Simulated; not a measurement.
**B₂H (quartet): trial inputs and their diagnosis at distance B1–H3 = 1.060 Å**

1 input is run for B₂H (quartet) as typed; the log has to tell whether the result can be used and what must change.

Program: an electronic-structure code, Gaussian basis. Level of theory: the settings change from run to run. These are calculated values, not measurements.

24 further runs of the same task are left out: 2 for a known fault of the program, 17 that didn't finish, 5 set aside as unsound or not needed.

### Step 1. The geometry

The geometry derives from a PBE0/def2-TZVP stationary point (not a proven minimum). One bond is set to the value named and the two fragments are kept rigid.

3 atoms, charge 0, spin multiplicity 4.

Atoms are counted from 1 here; the program's logs count them from 0.

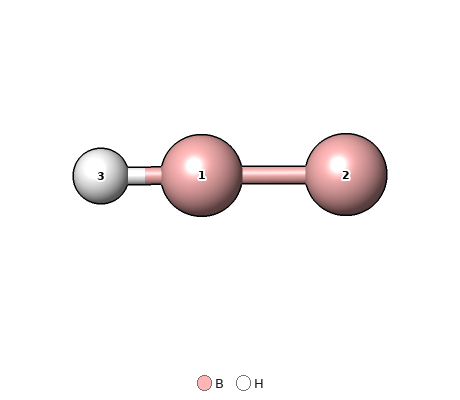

The structure; boron pink, hydrogen white; atoms are numbered from 1 in the order of the file.

Geometry (Å):

```xyz
3
charge 0, multiplicity 4
B     0.0000    0.0000    0.1535
B     0.0000    0.0000   -1.3670
H     0.0000    0.0000    1.2135
```

### Step 2. Input 1

in.yaml

```yaml
crystal:
  periodic: [false, false, false]
  atoms:
    - {symbol: B, position_ang: [0.000000, 0.000000, 0.081219]}
    - {symbol: B, position_ang: [0.000000, 0.000000, -0.723390]}
    - {symbol: H, position_ang: [0.000000, 0.000000, 0.642171]}
basis:
  gaussian: {orbitals: def2-SVPD}
magnetization: {spin_polarized: true, initial_magnetization: 3}
correlation: {method: bccd, electrons: valence}
output: {forces: true}
```

On the command line:

```console
> dft run in.yaml --threads 1 --pin off --events-out ev --progress --plain --max-ram 2393MiB
```

Output:

```text
Functional definition: HF
  name "HF"
  cite "Fock, Z. Phys. 61, 126 (1930) doi:10.1007/BF01340294"
  parent pbe
  exchange = exact_x
  correlation = 0
477 factors; integrals over basis functions are off by at most 2.7e-4 eV
mean field evaluation 1: about -1301.9237 eV, gradient 1.6e1 eV
mean field evaluation 2: about -1301.9254 eV, gradient 1.6e1 eV
mean field evaluation 4: about -1303.1996 eV, gradient 1.0e0 eV
mean field evaluation 8: about -1303.2134 eV, gradient 3.4e-3 eV
mean field evaluation 16: about -1303.2359 eV, gradient 4.1e-2 eV
mean field evaluation 32: about -1303.2134 eV, gradient 1.2e-4 eV
mean field evaluation 64: about -1303.2311 eV, gradient 5.6e-1 eV
mean field evaluation 96: about -1301.1827 eV, gradient 5.3e0 eV
a density is far from that of the atoms, so the factors are made again for it
492 factors; integrals over basis functions are off by at most 2.7e-4 eV
mean field evaluation 128: about -1301.9237 eV, gradient 1.6e1 eV
mean field evaluation 160: about -1303.2134 eV, gradient 6.8e-6 eV
mean field evaluation 192: about -1302.0355 eV, gradient 4.9e-1 eV
mean field evaluation 224: about -1303.2134 eV, gradient 2.8e-6 eV
mean field -1303.23591987 eV, -47.8930366903 hartree, gradient 1.1e-6 eV, S^2 3.758823; 8 other end points of the search recorded, 0 dependent functions left out
determinant -1303.23591987 eV, -47.8930366903 hartree, with singles and doubles -1306.63258770 eV, -48.0178619304 hartree
determinant -1303.21339850 eV, -47.8922090451 hartree, with singles and doubles -1306.69685194 eV, -48.0202235977 hartree
determinant -1302.04189371 eV, -47.8491570383 hartree, with singles and doubles -1305.30726096 eV, -47.9691570713 hartree
determinant -1303.23591987 eV, -47.8930366903 hartree, with singles and doubles -1306.70209519 eV, -48.0204162838 hartree
determinant -1303.21339850 eV, -47.8922090451 hartree, with singles and doubles -1306.71015886 eV, -48.0207126182 hartree
2 core orbitals not correlated: weight in the atoms' cores, before any rotation towards them, 0.999 or more for the frozen orbitals, at most 0.000 for the correlated occupied ones
reference -1303.21339850 eV, -47.8922090451 hartree; 5, 2 occupied and 41, 44 virtual orbitals, 492 factors
second order -2.79220444 eV of doubles, -0.00000000 eV of singles
cycle   1  -3.49498867 eV  change    1.8e-3 eV  update   2.7e-3
cycle   2  -3.49422993 eV  change    7.6e-4 eV  update   4.0e-4
cycle   3  -3.49404797 eV  change    1.8e-4 eV  update   1.8e-4
cycle   4  -3.49404887 eV  change   -9.0e-7 eV  update   6.7e-5
cycle   5  -3.49406118 eV  change   -1.2e-5 eV  update   2.9e-5
cycle   6  -3.49406343 eV  change   -2.3e-6 eV  update   9.6e-6
cycle   7  -3.49406586 eV  change   -2.4e-6 eV  update   3.0e-6
cycle   8  -3.49406651 eV  change   -6.6e-7 eV  update   9.4e-7
cycle   9  -3.49406678 eV  change   -2.6e-7 eV  update   4.1e-7
the calculation of the forces begins
Total energy: -1306.70746528 eV, -48.0206136308 hartree
Atom 0 at     0.000000     0.000000     0.081219 Å, force     0.000002    -0.000000    43.218882 eV/Å
Atom 1 at     0.000000     0.000000    -0.723390 Å, force    -0.000000     0.000000  -150.447070 eV/Å
Atom 2 at     0.000000     0.000000     0.642171 Å, force    -0.000002    -0.000000   107.228188 eV/Å
Dipole moment:    -0.000000     0.000000     0.183764 e Å
```

Run time: 9.5 s. Hardware: 1 thread of Intel Xeon at 2.50GHz, shared host.

**Diagnosis.** The run converged, which proves nothing about the input. The coordinates are scaled by the bohr-ångström factor. The shortest distance is 0.56 Å, against 1.06 Å in the geometry of step 1. Its energy belongs to another geometry. To mend it, restore the coordinates in ångström.

### Step 3. How the runs ended

```csv
input,level,ended,cause,time
1,BCCD on UHF/def2-SVPD,converged,the coordinates are scaled by the bohr-ångström factor,9.5 s
```

1 converged. The input that converges on a wrong geometry or spin is the dangerous one: no error points at it, so geometry and ⟨S²⟩ have to be checked.
